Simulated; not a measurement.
# Relaxation around Cr on the Si site in SiO₂

Cr on the Si site in SiO₂, a crystal with space group P3₁21: charge state −2, in a supercell of 72 atoms whose total spin moment was set to 2 μB. The atoms were relaxed with r²SCAN.

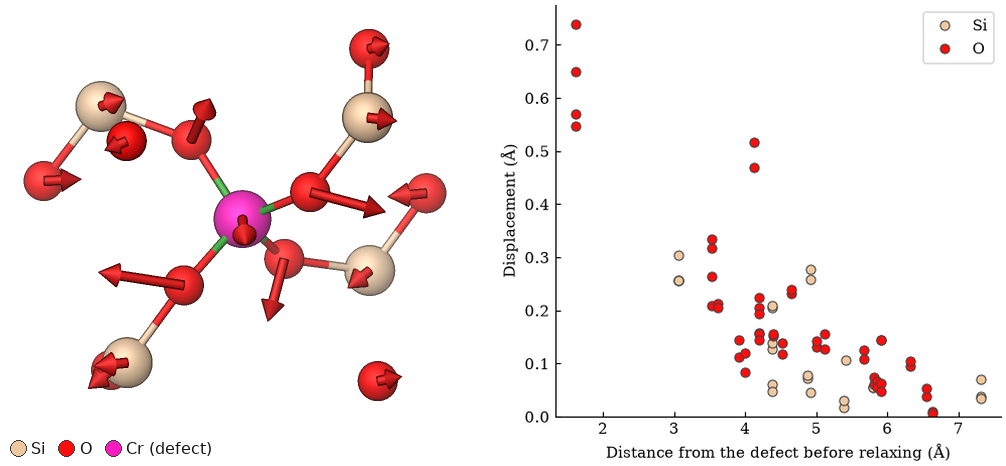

Left: the surroundings of the defect before relaxing, with arrows 2 times as long as the displacements. Right: how far each other atom moves.

The nearest neighbours of the Cr atom are four O. Their distance from it grows from 1.61 to 1.96 Å on average. They don't all do so alike: afterwards they lie between 1.92 and 2.04 Å away. Most of their motion is sideways. Cr itself leaves the site's centre by 0.44 Å. The largest displacement of another atom is 0.74 Å; beyond 4.9 Å, half the shortest distance between a defect and its periodic image, no atom moves by more than 0.28 Å.

Run time: 15 min on 4 threads of Arm Neoverse V2, shared host (relaxation of atoms, r2SCAN, spin-polarised, CrSi23O48, 72 atoms, charge -2, k-mesh 1×1×1, cutoff 500 eV).
